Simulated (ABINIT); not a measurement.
**MgTe (F-43m): G0W0 with and without spin-orbit coupling**

Is the spin-orbit change of the gap of MgTe (F-43m) the same in DFT and in GW?

Program: ABINIT 10.8.3. Level of theory: PBE and many-body steps on it, plane waves. Results are calculated unless marked as measured.

### Step 1. Set-up

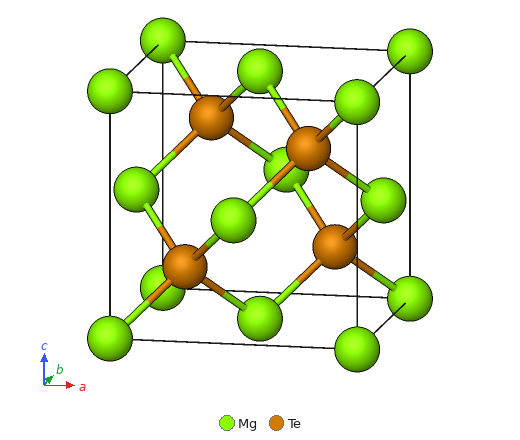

Start, viewed slightly off an axis; magnesium green, tellurium orange. This picture shows the conventional cell, with its axes. Bonds to atoms that aren't drawn are left out. Some periodic images of atoms are drawn too.

The cell and positions are those that the Materials Project relaxed with its own functionals (PBE, PBE+U or r2SCAN), kept fixed. Spin-orbit coupling is left out unless a step names it.

### Step 2. Empty states on the mesh, 4×4×4 mesh, 54 bands

This step: ABINIT 10.8.3; DFT, PBE, plane waves, norm-conserving pseudopotentials.

The sums over transitions need many empty states on a uniform mesh; this step solves for them.

run.abi

```
acell 3*1.0 Angstrom
rprim 
  0.000000000000 3.231998823900 3.231998823900
  3.231998823900 0.000000000000 3.231998823900
  3.231998823900 3.231998823900 0.000000000000
ntypat 2
znucl 12 52
natom 2
typat 1 2
xred 
  0.000000000000 0.000000000000 0.000000000000
  0.750000000000 0.750000000000 0.750000000000
pp_dirpath "pseudos"
pseudos "Mg.upf, Te.upf"
ecut 39
ngkpt 4 4 4
nshiftk 1
shiftk 0 0 0
kptopt 1
chksymbreak 0
iscf -2
irdden 1
istwfk *1
nband 54
nbdbuf 4
tolwfr 1e-09
nstep 60
prtvol 0
indata_prefix "in"
outdata_prefix "out"
tmpdata_prefix "tmp"
```

On the command line:

```console
OMP_NUM_THREADS=1 mpirun -n 8 abinit run.abi > log
```

Numbers of over 12 decimals in the logs are rounded to 6 here.

What it wrote:

```text
.Version 10.8.3 of ABINIT. v10.8.2 released Aug 2026.

 Symmetries : space group F-4 3 m (#216); Bravais cF (face-center cubic)
[... echo of the input left out ...]
== DATASET  1 ==================================================================
-   mpi_nproc: 8, omp_nthreads: 1 (-1 if OMP is not activated)

--- !DatasetInfo
iteration_state: {dtset: 1, }
dimensions: {natom: 2, nkpt: 8, mband: 54, nsppol: 1, nspinor: 1, nspden: 1, mpw: 5346, }
cutoff_energies: {ecut:  39.0, pawecutdg:  -1.0, }
[...]
0.85461    0.85461    0.91019    0.91019    0.91019    0.91197    0.91197    1.09719
   1.10473    1.10473    1.10473    1.17268    1.24867    1.24867    1.24867    1.26953
   1.26953    1.26953    1.28808    1.28808    1.32614    1.32954
 prteigrs : prtvol=0 or 1, do not print more k-points.

== END DATASET(S) ==============================================================
================================================================================

 -outvars: echo values of variables after computation  --------
            nband          54
             nkpt           8
          spgroup         216
 [... the other variables as echoed above ...]

 Calculation completed.
```

The job ended after 9.6 s (8 MPI ranks of Arm Neoverse V1, shared host; peak memory 0.57 GiB; 76 s of CPU time).

Numbers from this step:

| Item | Value |
| --- | --- |
| gap | 2.410 eV |
| k of the valence top | 0, 0, 0 |
| k of the conduction bottom | 0, 0, 0 |
| least direct gap | 2.410 eV |
| k points computed | 8 |
| lowest point of the top converged band, above the valence top | 30.26 eV |

On this mesh the gap is 2.410 eV.

The density comes from a self-consistent run that is not shown.

### Step 3. Screening, 4×4×4 mesh, 50 bands, screening to 98 eV

The RPA dielectric matrix is built and inverted for each q.

This step: RPA screening on PBE, plane waves, norm-conserving pseudopotentials.

run.abi, as its differences from that of step 2:

```diff
@@ -20,10 +20,11 @@
 chksymbreak 0
-iscf -2
-irdden 1
 istwfk *1
-nband 54
-nbdbuf 4
-tolwfr 1e-09
-nstep 60
-prtvol 0
+occopt 1
+irdwfk 1
+optdriver 3
+nband 50
+ecuteps 3.6
+inclvkb 0
+awtr 1
+symchi 1
 indata_prefix "in"
```

What it wrote:

```text
.Version 10.8.3 of ABINIT. v10.8.2 released Aug 2026.

 Symmetries : space group F-4 3 m (#216); Bravais cF (face-center cubic)
[... echo of the input left out ...]
== DATASET  1 ==================================================================
-   mpi_nproc: 8, omp_nthreads: 1 (-1 if OMP is not activated)

--- !DatasetInfo
iteration_state: {dtset: 1, }
dimensions: {natom: 2, nkpt: 8, mband: 50, nsppol: 1, nspinor: 1, nspden: 1, mpw: 5346, }
cutoff_energies: {ecut:  39.0, pawecutdg:  -1.0, }
electrons: {nelect:   3.40000000E+01, charge:   0.00000000E+00, occopt:   1.00000000E+00, tsmear:   1.00000000E-02, }

 SCREENING: Calculation of the susceptibility and dielectric matrices

 Based on a program developped by R.W. Godby, V. Olevano, G. Onida, and L. Reining.
 Incorporated in ABINIT by V. Olevano, G.-M. Rignanese, and M. Torrent.
.Using double precision arithmetic ; gwpc =  8

[... cell and pseudopotentials left out ...]
--------------------------------------------------------------------------------

 ==== K-mesh for the wavefunctions ====
 Number of points in the irreducible wedge :     8
[... list of points left out ...]
 Together with 24 symmetry operations and time-reversal symmetry
 yields    64 points in the full Brillouin Zone.

 ==== Q-mesh for the screening function ====
 Number of points in the irreducible wedge :     8
[... list of points left out ...]
 Together with 24 symmetry operations and time-reversal symmetry
 yields    64 points in the full Brillouin Zone.

 setmesh: FFT mesh size selected  =    32x   32x   32
          total number of points  =        32768

 vcoul_init : cutoff-mode = AUXILIARY_FUNCTION
 q-points for optical limit:   1
     1)      0.000010    0.000020    0.000030

- screening: taking advantage of time-reversal symmetry
- Maximum band index for partially occupied states nbvw = 17
- Remaining bands to be divided among processors   nbcw = 33
- Number of bands treated by each node ~4

 Number of electrons calculated from density =   34.0000; Expected =   34.0000
 average of density, n =  0.074617
 r_s =    1.4735
 omega_plasma =   26.3497 [eV]

 calculating chi0 at frequencies [eV] :
  1    0.000000E+00    0.000000E+00
  2    0.000000E+00    2.634966E+01

--------------------------------------------------------------------------------
  q-point number  1        q = ( 0.000000, 0.000000, 0.000000) [r.l.u.]
--------------------------------------------------------------------------------
[... chi0 elements left out ...]
 For q-point:  0.000010 0.000020 0.000030
  dielectric constant =   6.4947
  dielectric constant without local fields =   7.7126

  Average fulfillment of the sum rule on Im[epsilon] for q-point    1 :     29.69  [%]
[... wings left out ...]
  q-point number  2        q = ( 0.250000, 0.000000, 0.000000) [r.l.u.]
--------------------------------------------------------------------------------
[... chi0 elements left out ...]
  Average fulfillment of the sum rule on Im[epsilon] for q-point    2 :     39.66  [%]

 [... 6 further q-points ...]
```

Wall time 9.2 s (8 MPI ranks); peak memory 1.4 GiB.

This step gave:

| Quantity | Value |
| --- | --- |
| ε∞ with local fields, on this mesh, along the program's q direction | 6.495 |
| the same without local fields | 7.713 |
| plasma frequency | 26.35 eV |
| plane waves in the screening matrix | 169 |

Local fields lower ε∞ by 16 %.

### Step 4. Scalar-relativistic

The self-energy is evaluated for the states that the input lists, and the levels follow from it, in one-shot runs by the linearised quasiparticle equation.

This step: G0W0 on PBE, plane waves, norm-conserving pseudopotentials.

run.abi, as its differences from that of step 3:

```diff
@@ -23,8 +23,15 @@
 irdwfk 1
-optdriver 3
+optdriver 4
 nband 50
+gwcalctyp 0
+ecutsigx 39
+symsigma 1
+nkptgw 1
+kptgw 
+  0.0000000000 0.0000000000 0.0000000000
+bdgw 
+  15 21
 ecuteps 3.6
-inclvkb 0
-awtr 1
-symchi 1
+irdscr 1
+ppmodel 1
 indata_prefix "in"
```

What it wrote:

```text
.Version 10.8.3 of ABINIT. v10.8.2 released Aug 2026.

 Symmetries : space group F-4 3 m (#216); Bravais cF (face-center cubic)
[... echo of the input left out ...]
== DATASET  1 ==================================================================
-   mpi_nproc: 8, omp_nthreads: 1 (-1 if OMP is not activated)

--- !DatasetInfo
iteration_state: {dtset: 1, }
dimensions: {natom: 2, nkpt: 8, mband: 50, nsppol: 1, nspinor: 1, nspden: 1, mpw: 5346, }
cutoff_energies: {ecut:  39.0, pawecutdg:  -1.0, }
electrons: {nelect:   3.40000000E+01, charge:   0.00000000E+00, occopt:   1.00000000E+00, tsmear:   1.00000000E-02, }

 SIGMA: Calculation of the GW corrections

 Based on a program developped by R.W. Godby, V. Olevano, G. Onida, and L. Reining.
 Incorporated in ABINIT by V. Olevano, G.-M. Rignanese, and M. Torrent.
.Using double precision arithmetic ; gwpc =  8

[... cell and pseudopotentials left out ...]
--------------------------------------------------------------------------------

 ==== K-mesh for the wavefunctions ====
 Number of points in the irreducible wedge :     8
[... list of points left out ...]
 Together with 24 symmetry operations and time-reversal symmetry
 yields    64 points in the full Brillouin Zone.

 ==== Q-mesh for screening function ====
 Number of points in the irreducible wedge :     8
[... list of points left out ...]
 Together with 24 symmetry operations and time-reversal symmetry
 yields    64 points in the full Brillouin Zone.

 vcoul_init : cutoff-mode = AUXILIARY_FUNCTION
 q-points for optical limit:   1
     1)      0.000010    0.000020    0.000030
 setmesh: FFT mesh size selected  =    50x   50x   50
          total number of points  =       125000

 Number of electrons calculated from density =   34.0000; Expected =   34.0000
 average of density, n =  0.074617
 r_s =    1.4735
 omega_plasma =   26.3497 [eV]

 === KS Band Gaps ===
  >>>> For spin  1
   Minimum direct gap =   2.4100 [eV], located at k-point      :   0.0000  0.0000  0.0000
   Fundamental gap    =   2.4100 [eV], Top of valence bands at :   0.0000  0.0000  0.0000
                                       Bottom of conduction at :   0.0000  0.0000  0.0000
 SIGMA fundamental parameters:
 PLASMON POLE MODEL  1
 number of plane-waves for SigmaX                 5209
 number of plane-waves for SigmaC and W            169
 number of plane-waves for wavefunctions          5209
 number of bands                                    50
 number of independent spin polarizations            1
 number of spinorial components                      1
 number of k-points in IBZ                           8
 number of q-points in IBZ                           8
 number of symmetry operations                      24
 number of k-points in BZ                           64
 number of q-points in BZ                           64
 number of frequencies for dSigma/dE                 9
 frequency step for dSigma/dE [eV]                0.25
 number of omega for Sigma on real axis              0
 max omega for Sigma on real axis  [eV]           0.00
 zcut for avoiding poles [eV]                     0.10

 EPSILON^-1 parameters (SCR file):
 dimension of the eps^-1 matrix on file            169
 dimension of the eps^-1 matrix used               169
 number of plane-waves for wavefunctions          5209
 number of bands                                    50
 number of q-points in IBZ                           8
 number of frequencies                               2
 number of real frequencies                          1
 number of imag frequencies                          1

 matrix elements of self-energy operator (all in [eV])

 Perturbative Calculation

--- !SelfEnergy_ee
iteration_state: {dtset: 1, }
kpoint     : [   0.000,    0.000,    0.000, ]
spin       : 1
KS_gap     :    2.410
QP_gap     :    3.469
Delta_QP_KS:    1.059
data: !SigmaeeData |
     Band     E0 <VxcDFT>   SigX SigC(E0)      Z dSigC/dE  Sig(E)    E-E0       E
       15   2.768 -12.577 -14.840   1.761   0.794  -0.260 -12.976  -0.399   2.369
       16   2.768 -12.577 -14.840   1.761   0.794  -0.260 -12.976  -0.399   2.369
       17   2.768 -12.577 -14.840   1.761   0.794  -0.260 -12.976  -0.399   2.369
       18   5.178  -9.787  -6.016  -2.962   0.816  -0.226  -9.127   0.660   5.838
       19   8.239  -9.101  -4.710  -3.440   0.803  -0.245  -8.337   0.765   9.004
       20   8.239  -9.101  -4.710  -3.440   0.803  -0.245  -8.337   0.765   9.004
       21   8.239  -9.101  -4.710  -3.440   0.803  -0.245  -8.337   0.765   9.004

== END DATASET(S) ==============================================================
================================================================================

 -outvars: echo values of variables after computation  --------
           etotal      0.0000000000E+00
            nband          50
             nkpt           8
          spgroup         216
 [... the other variables as echoed above ...]

 Calculation completed.
```

The job ended after 3.6 s (8 MPI ranks; peak memory 1.1 GiB).

Numbers from this step:

| Item | Value |
| --- | --- |
| G0W0 gap on the points computed | 3.469 eV |
| starting gap on the mesh | 2.410 eV |
| k of the valence top | 0, 0, 0 |
| k of the conduction bottom | 0, 0, 0 |
| Z at the valence top | 0.794 |
| Z at the conduction bottom | 0.816 |
| least direct G0W0 gap on the computed points | 3.469 eV |

The gap on the mesh goes from 2.41 eV to 3.47 eV, a correction of +1.06 eV.

### Step 5. Empty states on the mesh, 4×4×4 mesh, 110 bands

This step: DFT, PBE with spin-orbit coupling, plane waves, norm-conserving pseudopotentials.

run.abi, as its differences from that of step 4:

```diff
@@ -15,2 +15,3 @@
 ecut 39
+nspinor 2
 ngkpt 4 4 4
@@ -20,18 +21,10 @@
 chksymbreak 0
+iscf -2
+irdden 1
 istwfk *1
-occopt 1
-irdwfk 1
-optdriver 4
-nband 50
-gwcalctyp 0
-ecutsigx 39
-symsigma 1
-nkptgw 1
-kptgw 
-  0.0000000000 0.0000000000 0.0000000000
-bdgw 
-  15 21
-ecuteps 3.6
-irdscr 1
-ppmodel 1
+nband 110
+nbdbuf 10
+tolwfr 1e-09
+nstep 60
+prtvol 0
 indata_prefix "in"
```

What it wrote:

```text
.Version 10.8.3 of ABINIT. v10.8.2 released Aug 2026.

 Symmetries : space group F-4 3 m (#216); Bravais cF (face-center cubic)
[... echo of the input left out ...]
== DATASET  1 ==================================================================
-   mpi_nproc: 8, omp_nthreads: 1 (-1 if OMP is not activated)

--- !DatasetInfo
iteration_state: {dtset: 1, }
dimensions: {natom: 2, nkpt: 8, mband: 110, nsppol: 1, nspinor: 2, nspden: 1, mpw: 5346, }
cutoff_energies: {ecut:  39.0, pawecutdg:  -1.0, }
[...]
1.25469    1.25469    1.25546    1.25546    1.25546    1.25546    1.28743    1.28743
   1.28743    1.28743    1.31088    1.31088    1.31088    1.31088    1.31088    1.31088
   1.32260    1.32361    1.32564    1.32582    1.32623    1.32694
 prteigrs : prtvol=0 or 1, do not print more k-points.

== END DATASET(S) ==============================================================
================================================================================

 -outvars: echo values of variables after computation  --------
            nband         110
             nkpt           8
          spgroup         216
 [... the other variables as echoed above ...]

 Calculation completed.
```

Run time: 50 s. Hardware: 8 MPI ranks; peak memory 0.8 GiB; 6.7 min of CPU time.

This step gave:

```yaml
gap: 2.144 eV
k_of_the_valence_top: 0, 0, 0
k_of_the_conduction_bottom: 0, 0, 0
least_direct_gap: 2.144 eV
k_points_computed: 8
lowest_point_of_the_top_converged_band_above_the_valence_top: 30.10 eV
```

On this mesh the gap is 2.144 eV.

The density comes from a self-consistent run that is not shown, made with spin-orbit coupling and fully relativistic files.

[end of part 1 of 2]

[Paths, hosts, dates, memory and timing lines, banners, echoed tables and standing remarks are left out of the program output.]

[Logs are printed without paths, hosts, clocks, repeated set-up lines and the standing remarks that a program may print on its own settings, such as how far it seeks lower states.]

[Runs of the session that timed out or met a known fault of the program may be left out.]

[Hosts, paths, dates, database ids (printed as entryN), source tags and the programs' standing remarks are cut or masked in the printed files.]

[G0W0 gaps are taken among the corrected bands and points alone; a level outside them can change the order at an edge.]

[Where the unnamed code stands beside ABINIT at settings called matched, ABINIT's density can come from a denser mesh and the files from another edition; pairs whose starting gaps differed by over 0.03 eV were left out, so agreement reads better than it is.]
